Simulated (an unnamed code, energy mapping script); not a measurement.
# LaCrSb3: J from the energies of magnetic orders

How strongly do the moments of LaCrSb3 couple under RPBE? The plan is to run several orders and fit a Heisenberg model.

Main program and level: unnamed code; RPBE; plane waves, collinear spin, no spin–orbit coupling.

In doubt: warnings of the run leave room for a lower electronic state (steps 2, 3, 4, 5, 6), so energies may not be the lowest and differences between runs may mislead.

## Step 1: Starting point

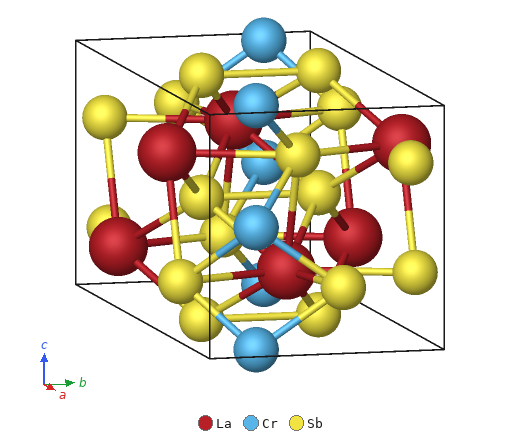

The starting structure, seen slightly off an axis (lanthanum red, chromium blue, antimony yellow). Some periodic images of atoms are drawn too.

Coordinates:

```cif
data_structure
_symmetry_space_group_name_H-M 'Pbcm'
_symmetry_Int_Tables_number 57
_cell_length_a 13.3831
_cell_length_b 6.2189
_cell_length_c 6.3244
_cell_angle_alpha 90.000
_cell_angle_beta 90.000
_cell_angle_gamma 90.000
_cell_volume 526.37
loop_
_atom_site_label
_atom_site_type_symbol
_atom_site_symmetry_multiplicity
_atom_site_Wyckoff_symbol
_atom_site_fract_x
_atom_site_fract_y
_atom_site_fract_z
_atom_site_occupancy
La1 La 4 d 0.68948 0.50410 0.25000 1
Cr1 Cr 4 c 0.09043 0.75000 0.50000 1
Sb1 Sb 4 d 0.93673 0.60626 0.25000 1
Sb2 Sb 4 d 0.78309 0.99979 0.25000 1
Sb3 Sb 4 c 0.49855 0.75000 0.50000 1
```

The cell comes from a database of computed structures, and need not be the one that the compound takes in experiment.

A plain semilocal functional is the cheapest rung. It tends to spread open shells too far.

## Step 2: Parallel start in cell A (20 atoms)

Each cell gets its own parallel run on the same mesh, so that most of the mesh error cancels in the differences.

input.yaml

```yaml
crystal:
  lattice:
    - [0.0, 6.2188672, 0.0]
    - [0.0, 0.0, 6.32443647]
    - [13.38310124, 0.0, 0.0]
  atoms:
    - { symbol: La, position: [0.50410254, 0.25, 0.68948235] }
    - { symbol: La, position: [0.49589746, 0.75, 0.31051765] }
    - { symbol: La, position: [0.99589746, 0.75, 0.68948235] }
    - { symbol: La, position: [0.00410254, 0.25, 0.31051765] }
    - { symbol: Cr, position: [0.75, 0.5, 0.09043466], spin: 2.5 }
    - { symbol: Cr, position: [0.25, 0.0, 0.90956534], spin: 2.5 }
    - { symbol: Cr, position: [0.25, 0.5, 0.90956534], spin: 2.5 }
    - { symbol: Cr, position: [0.75, 0.0, 0.09043466], spin: 2.5 }
    - { symbol: Sb, position: [0.60626274, 0.25, 0.93673388] }
    - { symbol: Sb, position: [0.39373726, 0.75, 0.06326612] }
    - { symbol: Sb, position: [0.89373726, 0.75, 0.93673388] }
    - { symbol: Sb, position: [0.10626274, 0.25, 0.06326612] }
    - { symbol: Sb, position: [0.999794865, 0.25, 0.78308877] }
    - { symbol: Sb, position: [0.000205135, 0.75, 0.21691123] }
    - { symbol: Sb, position: [0.500205135, 0.75, 0.78308877] }
    - { symbol: Sb, position: [0.499794865, 0.25, 0.21691123] }
    - { symbol: Sb, position: [0.75, 0.5, 0.49854842] }
    - { symbol: Sb, position: [0.25, 0.0, 0.50145158] }
    - { symbol: Sb, position: [0.25, 0.5, 0.50145158] }
    - { symbol: Sb, position: [0.75, 0.0, 0.49854842] }
magnetization:
  spin_polarized: true
kpoints:
  mp_grid: { grid: [7, 7, 4] }
hamiltonian:
  xc: rpbe
scf:
  occupations: { method: fermi_dirac, width: 0.1 }
output:
  eigenvalues: true
```

Run with:

```
$ dft run input.yaml --threads 8 --pin off --max-ram 61440MiB --backend cuda --events-out ev --progress --plain --runs-dir out
```

Numbers of over 12 decimals in the logs are rounded to 6 here.

The program printed:

```text
Engine: dft, aarch64-unknown-linux-gnu
Pseudopotentials: kind: paw
Pseudopotential: La, paw, valence charge 11, recommended cutoff 420 eV (normal), La.paw
Pseudopotential: Cr, paw, valence charge 14, recommended cutoff 420 eV (normal), Cr.paw
Pseudopotential: Sb, paw, valence charge 15, recommended cutoff 420 eV (normal), Sb.paw
Functional definition: RPBE
  parameter kappa = 0.804
  parameter beta = 0.066725
  exchange = rpbe_x(kappa = kappa, mu = beta*pi^2/3)
  correlation = pbe_c(beta = beta)
[...]
Crystal: 20 atoms, lattice volume = 526.368 Å³
Basis set: ecut = 420 eV, 10289 PW (Γ)
Bands: 174, of which v1, the nominal top of the filled ones, is band 140 counted from 1 (139 counted from 0)
Symmetry: 8 space group operations
Space group: Pbcm (ITA 57), of the structure as read, at distance tolerance 8.1e-5 Å
Magnetic group: BNS 57.377 (UNI 475), of the structure as read, at distance tolerance 8.1e-5 Å
k-points: 48 of 196
Non-local potential: La, projectors of the file, l = 0: 3, l = 1: 2, l = 2: 2, l = 3: 3
Non-local potential: Cr, projectors of the file, l = 0: 3, l = 1: 2, l = 2: 3, l = 3: 1
Non-local potential: Sb, projectors of the file, l = 0: 2, l = 1: 2, l = 2: 2, l = 3: 2
PAW form: soft (Blöchl's): semilocal exchange-correlation on the pseudo side does not see the compensation charge
PAW frozen core: La, regenerated for the run's functional, and the local potential with it (the file was generated under x = pbe(κ = 0.804, μ = 0.219515), c = pbe(β = 0.066725))
PAW frozen core: Cr, regenerated for the run's functional, and the local potential with it (the file was generated under x = pbe(κ = 0.804, μ = 0.219515), c = pbe(β = 0.066725))
PAW frozen core: Sb, regenerated for the run's functional, and the local potential with it (the file was generated under x = pbe(κ = 0.804, μ = 0.219515), c = pbe(β = 0.066725))
PAW one-centre angular grid: La, 590 points (default); XC on 64 Gauss nodes
PAW one-centre angular grid: Cr, 590 points (default); XC on 64 Gauss nodes
PAW one-centre angular grid: Sb, 590 points (default); XC on 64 Gauss nodes
Initial density: superposition of atomic densities (chi_scale 0.1, normalization cell, long waves kept (reshape's long-wave potential 0.96 eV rms))
Starting moments: Σ|m| = 10 μB on 4 of 20 sites
Initial wavefunctions: pseudopotential atomic-orbital guess
[...]
Functional: x = rpbe, c = pbe(β = 0.066725)
SCF iter   1: F=—  HF=-116444.840678 eV  |F-HF|=—  |Δ(HF+E_count)|=         —  Δρ=1.88e-1 (↑1.88e-1 ↓1.13e-1)  dr2=1.81e3  dr2_m=1.22e1  M=4.389 μB ∫|m|=4.440 μB  β_m=0.30  ethr=3.10e-3  ⟨swp⟩=6.7  Hψ=61480  notcnv=0
Mixer restart at iter 1: flushing history
preconditioner: auto → Kerker (q_TF=auto, 2.456 Å⁻¹)  [metal: Δε(μ)=0.000 eV  Ē_g=4.198 eV  σ=0.100 eV  W_gap=0.00  n_scr=146 (ndim 8)  ℏωp=15.9 eV  f_vac=0.000  D(μ)=77.39/eV (n_scr^D=1208)]
spin=Collinear: Kerker preconditioning applied to the charge; magnetization (m = ρ↑ − ρ↓) channel mixes plain (no charge-response kernel on spin).
SCF iter   2: F=—  HF=-116505.645227 eV  |F-HF|=—  |Δ(HF+E_count)|=    6.08e1  Δρ=7.97e-2 (↑7.97e-2 ↓4.31e-2)  dr2=1.07e2  dr2_m=1.24e1  M=13.178 μB ∫|m|=14.343 μB  β_m=0.27  ethr=3.10e-3  ⟨swp⟩=17.6  Hψ=130280  notcnv=0  defer=138
[...]
SCF iter  16: F=-116496.351157 eV  HF=-116496.351157 eV  |F-HF|=4.38e-8  |Δ(HF+E_count)|=  6.84e-10  Δρ=1.70e-6 (↑1.70e-6 ↓6.01e-7)  dr2=4.70e-8  dr2_m=1.66e-9  M=10.659 μB ∫|m|=13.685 μB  β_m=1.00  ethr=3.21e-11  ⟨swp⟩=1.9  Hψ=42998  notcnv=0
Mixer restart at iter 16: flushing history
SCF iter  17: F=-116496.351157 eV  HF=-116496.351157 eV  |F-HF|=2.00e-7  |Δ(HF+E_count)|=   2.66e-8  Δρ=2.22e-6 (↑1.69e-6 ↓2.22e-6)  dr2=2.46e-7  dr2_m=9.37e-10  M=10.659 μB ∫|m|=13.685 μB  β_m=1.00  ethr=1.68e-11  ⟨swp⟩=3.0  Hψ=31449  notcnv=0  κ⁻¹=1.0e0(r=1)
SCF iter  18: F=-116496.351157 eV  HF=-116496.351157 eV  |F-HF|=8.34e-8  |Δ(HF+E_count)|=   2.79e-8  Δρ=7.79e-7 (↑7.79e-7 ↓5.14e-7)  dr2=8.92e-8  dr2_m=2.16e-10  M=10.659 μB ∫|m|=13.685 μB  β_m=1.00  ethr=1.68e-11  ⟨swp⟩=2.8  Hψ=30583  notcnv=0  κ⁻¹=4.2e-2(r=2)
[...]
SCF 1 converged in 19 iterations: F = -116496.351157 eV  dr2 = 1.63e-8
[...]
SCF converged after 19 iterations
[...]
k-point 2 ↑: bands = ["-60.9150", "-60.9148", "-60.9111", "-60.9110", "-32.2644", "-32.2643", "-32.2416", "-32.2404", "-32.2365", "-32.2352", "-32.2311", "-32.2300", "-32.2118", "-32.2101", "-32.1866", "-32.1857", "-21.0097", "-21.0091", "-20.9928", "-20.9928", "-17.1389", "-17.1119", "-17.1068", "-17.1037", "-17.1014", "-17.1004", "-17.0964", "-17.0928", "-17.0866", "-17.0838", "-17.0818", "-17.0797", "-17.0771",  [...]
  k-point 47 ↓: bands = ["-58.0508", "-58.0508", "-58.0499", "-58.0498", "-29.4125", "-29.4124", "-29.4003", "-29.4003", "-29.3884", "-29.3881", "-29.3871", "-29.3867", "-29.3691", "-29.3686", "-29.3664", "-29.3659", "-21.0046", "-21.0045", "-21.0037", "-21.0037", "-17.1374", "-17.1364", "-17.1360", "-17.1351", "-17.1240", "-17.1233", "-17.1217", "-17.1200", "-17.1068", "-17.1061", "-17.1057", "-17.1053", "-17.0703", [...]
```

Wall time 14 s (1 × NVIDIA GB200 with 8 threads of Arm Neoverse V2, shared host); peak memory 1.5 GiB; 67 s of CPU time.

Spin moment in the sphere by atom:

```
atom  spin moment in the sphere (μB)
 La1                           -0.01
 La2                           -0.01
 La3                           -0.01
 La4                           -0.01
 Cr5                            2.78
 Cr6                            2.78
 Cr7                            2.78
 Cr8                            2.78
 Sb9                           -0.11
Sb10                           -0.11
Sb11                           -0.11
Sb12                           -0.11
Sb13                           -0.08
Sb14                           -0.08
Sb15                           -0.08
Sb16                           -0.08
Sb17                            0.00
Sb18                            0.00
Sb19                            0.00
Sb20                            0.00
```

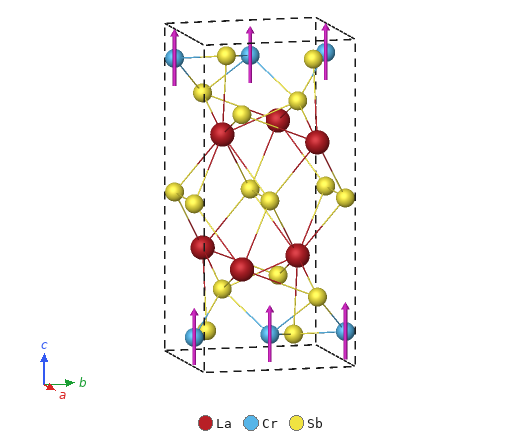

Spin moment in the sphere as arrows, the longest 2.78 μB. Up and down stand for the sign. Arrows give size and sign along the axis of quantisation, drawn up and down the page. Some periodic images of atoms are drawn too.

The run ends ferromagnetic.

## Step 3: Run 2 (compensated ++−−; cell A, 20 atoms)

This order reverses 2 of the 2 neighbours at 3.16 Å, 2 of the 2 neighbours at 3.94 Å and 0 of the 4 neighbours at 5.05 Å, counted for an average magnetic atom.

input.yaml, as its differences from that of step 2:

```diff
@@ -12,4 +12,4 @@
     - { symbol: Cr, position: [0.25, 0.0, 0.90956534], spin: 2.5 }
-    - { symbol: Cr, position: [0.25, 0.5, 0.90956534], spin: 2.5 }
-    - { symbol: Cr, position: [0.75, 0.0, 0.09043466], spin: 2.5 }
+    - { symbol: Cr, position: [0.25, 0.5, 0.90956534], spin: -2.5 }
+    - { symbol: Cr, position: [0.75, 0.0, 0.09043466], spin: -2.5 }
     - { symbol: Sb, position: [0.60626274, 0.25, 0.93673388] }
```

The program printed:

```text
[...]
Crystal: 20 atoms, lattice volume = 526.368 Å³
Basis set: ecut = 420 eV, 10289 PW (Γ)
Bands: 174, of which v1, the nominal top of the filled ones, is band 140 counted from 1 (139 counted from 0)
Symmetry: 4 space group operations
[...]
k-points: 48 of 196 (time reversal used)
[...]
Starting moments: Σ|m| = 10 μB on 4 of 20 sites
Starting magnetic order: antiferromagnet; an inversion exchanges its spin sublattices: spin-degenerate at every k-point
[...]
SCF iter   1: F=—  HF=-116446.183787 eV  |F-HF|=—  |Δ(HF+E_count)|=         —  Δρ=1.50e-1 (↑1.50e-1 ↓1.50e-1)  dr2=1.67e3  dr2_m=1.24e1  M=0.000 μB ∫|m|=2.946 μB  β_m=0.30  ethr=3.10e-3  ⟨swp⟩=6.7  Hψ=62094  notcnv=0
[...]
SCF iter   5: F=—  HF=-116496.603036 eV  |F-HF|=—  |Δ(HF+E_count)|=   2.31e-1  Δρ=6.62e-3 (↑6.62e-3 ↓6.62e-3)  dr2=3.31e0  dr2_m=2.52e-2  M=-0.000 μB ∫|m|=13.116 μB  β_m=0.65  ethr=3.10e-3  ⟨swp⟩=10.9  Hψ=53754  notcnv=0  defer=185
[...]
SCF 1 converged in 19 iterations: F = -116496.254370 eV  dr2 = 7.04e-9
[...]
SCF converged after 19 iterations
[...]
```

Elapsed: 16 s, on 1 × NVIDIA GB200 with 8 threads; peak memory 1.5 GiB.

Spin moment in the sphere by atom:

| atom | spin moment in the sphere (μB) |
| --- | --- |
| La1 | 0.00 |
| La2 | 0.00 |
| La3 | 0.00 |
| La4 | 0.00 |
| Cr5 | 2.75 |
| Cr6 | 2.75 |
| Cr7 | -2.75 |
| Cr8 | -2.75 |
| Sb9 | 0.00 |
| Sb10 | 0.00 |
| Sb11 | 0.00 |
| Sb12 | 0.00 |
| Sb13 | 0.00 |
| Sb14 | 0.00 |
| Sb15 | 0.00 |
| Sb16 | 0.00 |
| Sb17 | 0.01 |
| Sb18 | 0.01 |
| Sb19 | -0.01 |
| Sb20 | -0.01 |

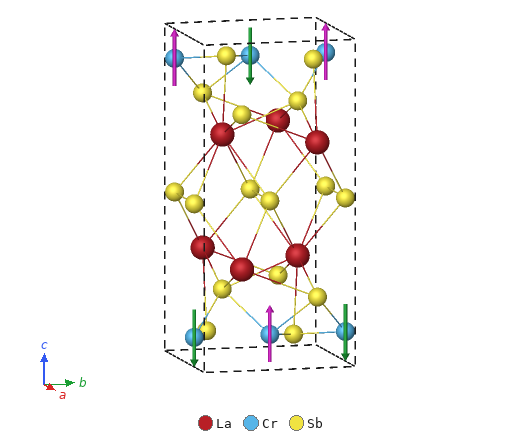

Spin moment in the sphere as arrows, the longest 2.75 μB. Up and down stand for the sign. Arrows give size and sign along the axis of quantisation, drawn up and down the page. The two directions have two colours. Some periodic images of atoms are drawn too.

The run ends antiferromagnetic, 25.49 meV a magnetic atom above the parallel order of its cell (energies taken at zero occupation width, not the printed F).

## Step 4: Compensated +−−+ start in cell A (20 atoms)

This order reverses 0 of the 2 neighbours at 3.16 Å, 2 of the 2 neighbours at 3.94 Å and 4 of the 4 neighbours at 5.05 Å, counted for an average magnetic atom.

input.yaml, as its differences from that of step 3:

```diff
@@ -11,5 +11,5 @@
     - { symbol: Cr, position: [0.75, 0.5, 0.09043466], spin: 2.5 }
-    - { symbol: Cr, position: [0.25, 0.0, 0.90956534], spin: 2.5 }
+    - { symbol: Cr, position: [0.25, 0.0, 0.90956534], spin: -2.5 }
     - { symbol: Cr, position: [0.25, 0.5, 0.90956534], spin: -2.5 }
-    - { symbol: Cr, position: [0.75, 0.0, 0.09043466], spin: -2.5 }
+    - { symbol: Cr, position: [0.75, 0.0, 0.09043466], spin: 2.5 }
     - { symbol: Sb, position: [0.60626274, 0.25, 0.93673388] }
```

The program printed:

```text
[...]
Crystal: 20 atoms, lattice volume = 526.368 Å³
Basis set: ecut = 420 eV, 10289 PW (Γ)
Bands: 174, of which v1, the nominal top of the filled ones, is band 140 counted from 1 (139 counted from 0)
Symmetry: 4 space group operations
[...]
k-points: 48 of 196 (time reversal used)
[...]
Starting moments: Σ|m| = 10 μB on 4 of 20 sites
[...]
SCF iter  18: F=-116495.799077 eV  HF=-116495.799077 eV  |F-HF|=3.74e-9  |Δ(HF+E_count)|=   3.83e-9  Δρ=3.88e-7 (↑2.23e-7 ↓3.88e-7)  dr2=5.55e-9  dr2_m=9.88e-11  M=-0.000 μB ∫|m|=12.719 μB  ethr=1.70e-11  ⟨swp⟩=12.1  Hψ=82136  notcnv=0
SCF 1 converged in 18 iterations: F = -116495.799077 eV  dr2 = 5.55e-9
[...]
Starting moments: Σ|m| = 10 μB on 4 of 20 sites; this step starts from the density that it was given
[...]
SCF converged after 18 iterations
[...]
```

Elapsed: 2 min, on 1 × NVIDIA GB200 with 8 threads; peak memory 12 GiB; 7.8 min of CPU time.

The run ends antiferromagnetic, 152.15 meV a magnetic atom above the parallel order of its cell (energies taken at zero occupation width, not the printed F).

## Step 5: Order 4: compensated +−+−, cell A of 20 atoms

This order reverses 2 of the 2 neighbours at 3.16 Å, 0 of the 2 neighbours at 3.94 Å and 4 of the 4 neighbours at 5.05 Å, counted for an average magnetic atom.

input.yaml, as its differences from that of step 4:

```diff
@@ -12,4 +12,4 @@
     - { symbol: Cr, position: [0.25, 0.0, 0.90956534], spin: -2.5 }
-    - { symbol: Cr, position: [0.25, 0.5, 0.90956534], spin: -2.5 }
-    - { symbol: Cr, position: [0.75, 0.0, 0.09043466], spin: 2.5 }
+    - { symbol: Cr, position: [0.25, 0.5, 0.90956534], spin: 2.5 }
+    - { symbol: Cr, position: [0.75, 0.0, 0.09043466], spin: -2.5 }
     - { symbol: Sb, position: [0.60626274, 0.25, 0.93673388] }
```

The program printed:

```text
[...]
Crystal: 20 atoms, lattice volume = 526.368 Å³
Basis set: ecut = 420 eV, 10289 PW (Γ)
Bands: 174, of which v1, the nominal top of the filled ones, is band 140 counted from 1 (139 counted from 0)
Symmetry: 4 space group operations
[...]
k-points: 75 of 196
[...]
Starting moments: Σ|m| = 10 μB on 4 of 20 sites
[...]
SCF iter  20: F=-116496.310515 eV  HF=-116496.310515 eV  |F-HF|=2.29e-7  |Δ(HF+E_count)|=   1.27e-9  Δρ=1.40e-6 (↑1.21e-6 ↓1.40e-6)  dr2=2.52e-7  dr2_m=1.52e-9  M=-0.000 μB ∫|m|=13.270 μB  β_m=1.00  ethr=6.93e-12  ⟨swp⟩=3.0  Hψ=50043  notcnv=0  κ⁻¹=1.0e0(r=1)
[...]
SCF 1 converged in 22 iterations: F = -116496.310515 eV  dr2 = 4.24e-9
[...]
SCF converged after 22 iterations
[...]
```

It took 21 s on 1 × NVIDIA GB200 with 8 threads; peak memory 1.5 GiB.

The run ends antiferromagnetic, 18.87 meV a magnetic atom above the parallel order of its cell (energies taken at zero occupation width, not the printed F).

## Step 6: Run 5 (uncompensated +++−; cell A, 20 atoms)

This order reverses 1 of the 2 neighbours at 3.16 Å, 1 of the 2 neighbours at 3.94 Å and 2 of the 4 neighbours at 5.05 Å, counted for an average magnetic atom.

input.yaml, as its differences from that of step 5:

```diff
@@ -11,3 +11,3 @@
     - { symbol: Cr, position: [0.75, 0.5, 0.09043466], spin: 2.5 }
-    - { symbol: Cr, position: [0.25, 0.0, 0.90956534], spin: -2.5 }
+    - { symbol: Cr, position: [0.25, 0.0, 0.90956534], spin: 2.5 }
     - { symbol: Cr, position: [0.25, 0.5, 0.90956534], spin: 2.5 }
```

The program printed:

```text
[...]
Crystal: 20 atoms, lattice volume = 526.368 Å³
Basis set: ecut = 420 eV, 10289 PW (Γ)
Bands: 174, of which v1, the nominal top of the filled ones, is band 140 counted from 1 (139 counted from 0)
Symmetry: 2 space group operations
[...]
k-points: 75 of 196 (time reversal used)
[...]
Starting moments: Σ|m| = 10 μB on 4 of 20 sites
[...]
SCF iter  23: F=-116496.188250 eV  HF=-116496.188250 eV  |F-HF|=1.71e-8  |Δ(HF+E_count)|=   6.75e-9  Δρ=6.09e-7 (↑6.09e-7 ↓4.64e-7)  dr2=2.03e-8  dr2_m=1.01e-10  M=5.462 μB ∫|m|=13.378 μB  β_m=1.00  ethr=9.90e-12  ⟨swp⟩=3.0  Hψ=42088  notcnv=0  κ⁻¹=1.2e-2(r=2)
[...]
SCF 1 converged in 24 iterations: F = -116496.188250 eV  dr2 = 5.11e-9
[...]
SCF converged after 24 iterations
[...]
```

Wall time 31 s (1 × NVIDIA GB200 with 8 threads); peak memory 1.5 GiB.

The run ends ferrimagnetic, 44.52 meV a magnetic atom above the parallel order of its cell (energies taken at zero occupation width, not the printed F).

[end of part 1 of 2]

[Logs and program files are shortened in this print: banners, set-up blocks, solver, clock and traceback lines can be left out without a mark of their own.]

[Logs are printed without paths, hosts, clocks, repeated set-up lines and the standing remarks that a program may print on its own settings, such as how far it seeks lower states.]

[Hosts, paths, dates, database ids (printed as entryN), source tags and the programs' standing remarks are cut or masked in the printed files.]

[Where a cell is said to come from a database of computed structures, the database is the Materials Project.]
